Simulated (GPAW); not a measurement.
# GaP: how losses change with momentum transfer

GaP (space group F4̄3m, No. 216), a = 5.451 Å. GPAW computed the loss function with LDA in the random-phase approximation, with local fields, on 16 × 16 × 16 k-points and with Lorentzian lines of 0.20 eV full width. Each curve belongs to one momentum that the fast electron hands over, and is widened by a Gaussian of 0.8 eV, much as a spectrometer would do.

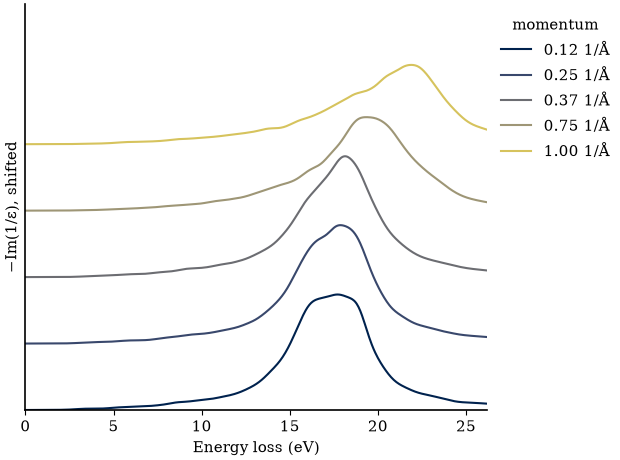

| momentum (1/Å) | highest point (eV) | its height |
| --- | --- | --- |
| 0.12 | 17.7 | 3.36 |
| 0.25 | 17.9 | 3.44 |
| 0.37 | 18.2 | 3.51 |
| 0.75 | 19.4 | 2.72 |
| 1.00 | 21.9 | 2.30 |

The highest point moves up with momentum, from 17.7 to 21.9 eV. Such a step can come from weight that passes from one maximum to another, rather than from one excitation that shifts. The momentum points along a body diagonal of the cube.

Wall times in the study that this comes from, which may hold more runs than are used here (GPAW, LDA, GaP, 2 atoms, cutoff 500 eV), all on 1 thread of Arm Neoverse V1, shared host:

| run | k-mesh | local-field cutoff | wall time |
| --- | --- | --- | --- |
| SCF | 7×7×7 | – | 3.6 s |
| states at fixed density | 16×16×16 | – | 53 s |
| loss spectrum | 16×16×16 | 50 eV | 60 s |

Each time is that of one step. Some steps read the files of earlier runs, which need not all be listed here.
